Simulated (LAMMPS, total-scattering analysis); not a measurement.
**95SiO2-5NiO (mol %): S(Q) and G(r) from molecular dynamics**

The model: classical molecular dynamics (LAMMPS) with the Morse and Coulomb pair potential with partial charges (Pedone, Malavasi, Menziani, Cormack and Segre, J. Phys. Chem. B 110, 11780 (2006)); 599 atoms; 599 atoms placed at random at 2.29 g/cm^3, melted at 3500 K for 8 ps, cooled at 200 K/ps. Composition: Si 32.2, Ni 1.7, O 66.1 atom %. Production: 20 frames 0.4 ps apart at 300 K, zero pressure.

S(Q) is the Faber–Ziman total, Σ ci cj fi fj (Sij − 1)/⟨f⟩² + 1. Below 4 Å⁻¹ the partials are summed on the cell's own reciprocal vectors (from 0.31 Å⁻¹) and folded with a Gaussian of σ = 0.07 Å⁻¹; above it they are transforms of g(r) out to 10.2 Å, tapered over the last 40 %. X-rays take neutral-atom form factors, neutrons coherent lengths (Si 4.15071, Ni 10.3, O 5.8037 fm). G(r) = 4πrρ₀[g(r) − 1] carries the resolution of a Lorch-windowed transform up to 30 Å⁻¹. The patterns are simulated, not measured. The potential has fixed partial charges and no three-body term, so angles and changes of cation coordination with composition are its weak points, and some glasses come out too dense.

Q: What density, peaks of S(Q) and neighbour shells come out?

Density 2.384 g/cm³, ρ₀ = 0.0697 Å⁻³. Mean square displacements over the run: Si 0.04, Ni 0.16, O 0.06 Å²; the sample is rigid on the time of the run.

Maxima of S(Q), Q in Å⁻¹ (height): X-ray: 1.68 (1.55), 4.92 (1.48), 6.49 (0.93), 8.45 (1.20), 12.53 (1.16), 16.64 (1.07); neutron: 1.57 (1.28), 2.86 (1.11), 3.65 (0.88), 5.19 (1.56), 7.94 (1.21), 12.56 (1.16). Weak or low-Q maxima rest on few vectors and may or may not be a real pre-peak: neutron 0.49 (0.38).

| Q (Å⁻¹) | X-ray | neutron |
| --- | --- | --- |
| 0.60 | 0.19 | 0.23 |
| 0.90 | 0.26 | 0.30 |
| 1.20 | 0.59 | 0.57 |
| 1.50 | 1.40 | 1.18 |
| 1.80 | 1.32 | 1.05 |
| 2.10 | 0.94 | 0.66 |
| 2.40 | 0.64 | 0.41 |
| 2.70 | 0.51 | 0.85 |
| 3.00 | 0.55 | 0.99 |
| 3.30 | 0.68 | 0.89 |
| 3.60 | 0.79 | 0.86 |
| 3.90 | 0.83 | 0.77 |
| 4.20 | 1.09 | 0.85 |
| 4.50 | 1.32 | 0.98 |
| 4.80 | 1.46 | 1.25 |
| 5.10 | 1.43 | 1.54 |
| 5.40 | 1.13 | 1.44 |
| 5.70 | 0.88 | 1.08 |
| 6.00 | 0.85 | 0.85 |
| 6.30 | 0.91 | 0.75 |
| 6.60 | 0.92 | 0.73 |
| 6.90 | 0.82 | 0.72 |
| 7.20 | 0.73 | 0.81 |
| 7.50 | 0.82 | 1.02 |
| 7.80 | 1.02 | 1.19 |
| 8.10 | 1.16 | 1.19 |
| 8.40 | 1.20 | 1.10 |
| 8.70 | 1.18 | 1.03 |
| 9.00 | 1.12 | 1.01 |
| 9.30 | 1.05 | 1.01 |
| 9.60 | 0.98 | 1.02 |
| 9.90 | 0.95 | 1.03 |
| 10.20 | 0.95 | 1.02 |
| 10.50 | 0.94 | 0.97 |
| 10.80 | 0.91 | 0.91 |
| 11.10 | 0.88 | 0.86 |
| 11.40 | 0.88 | 0.86 |
| 11.70 | 0.94 | 0.93 |
| 12.00 | 1.05 | 1.04 |

Maxima of G(r), r in Å (Å⁻²): X-ray: 1.61 (6.39), 2.61 (0.05), 3.12 (1.46), 4.15 (1.33), 5.01 (0.35); neutron: 1.61 (4.96), 2.62 (3.60), 4.16 (0.91), 5.01 (0.93).

```
 pair  first peak (Å)  g there  first minimum (Å)  g there                    neighbours  X-ray weight (f = Z)  neutron weight
 Si–O            1.61     19.9               2.06     0.01    4.0 O per Si, 1.9 Si per O                  0.45            0.36
 Ni–O            1.97      5.0               2.72     0.31    4.2 O per Ni, 0.1 Ni per O                  0.05            0.05
  O–O            2.61      5.8               3.04     0.49                           6.3                  0.27            0.52
Si–Si            3.13      5.3               3.52     0.05                           3.9                  0.19            0.06
Si–Ni            3.33      3.5               4.02     0.66  0.3 Ni per Si, 6.4 Si per Ni                  0.04            0.02
```

Bonded neighbours (only these pairs count: cutoffs Si–O 2.06 Å, Ni–O 2.72 Å): Si: 3 0.6 %, 4 99 %; Ni: 3 5.0 %, 4 75 %, 5 15 %, 6 5.0 %; O: 2 94 %, 3 5.5 %. For Ni–O g doesn't fall to zero at the cutoff, so those shares hang on where it is put. Bridging oxygens per network former of four or fewer bonds: Si: Q2 1.0 %, Q3 10 %, Q4 88 %. Oxygen by network formers bound (Si, B, P, Ge and Al count): one 5.8 %, two 94 %. O–Si–O peak at 110°, Si–O–Si peak at 152° and O–Ni–O peak at 94°. These counts come from 4 frames.

Unlike atoms are nearest: the pair functions peak at 1.61 Å (Si–O) and 2.61 Å (O–O). The ratio of these peaks, 1.62 (±0.04), compares with 1.73 for a triangle, 1.63 for a tetrahedron and 1.41 for an octahedron, and Si has 4.0 anions. The weights that differ most between the probes (X-ray, neutron): O–O 0.27 and 0.52, Si–Si 0.19 and 0.06 and Si–O 0.45 and 0.36. At 2.86 Å⁻¹ neutrons show a peak (1.11) where X-rays give 0.49: term by term, w(S − 1) with f = Z as a rough X-ray weight: O–O +1.07 against +0.55, Si–O -1.06 against -1.34 and Si–Si +0.10 against +0.32 (neutron against X-ray).

The first neutron maximum, at 1.57 Å⁻¹, has Q r₁ = 2.5 with the shortest distance r₁, far below the 7.7 of dense packing: it marks order on a period of 2π/Q = 4.0 Å, beyond the first neighbours.

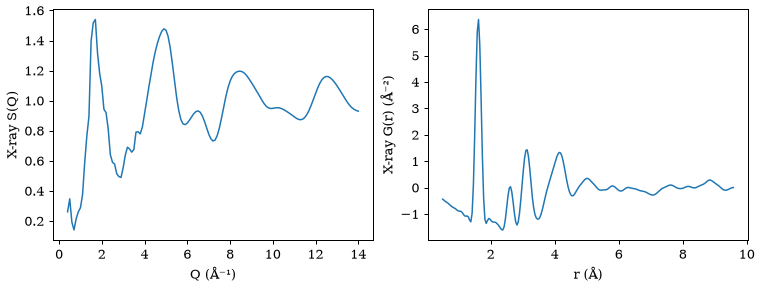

S(Q) and G(r).

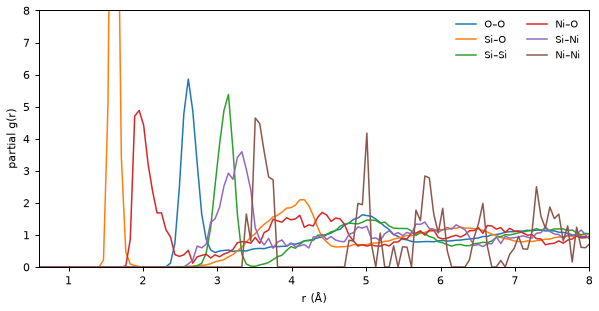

The partial pair functions with most weight.

Measured cost: 49 s on 1 thread of Intel Xeon 6975P-C (Granite Rapids), shared host (LAMMPS, dynamics of 19631 steps in all, Si193Ni10O396, 599 atoms).

[Logs are printed without paths, hosts, clocks, repeated set-up lines and the standing remarks that a program may print on its own settings, such as how far it seeks lower states.]
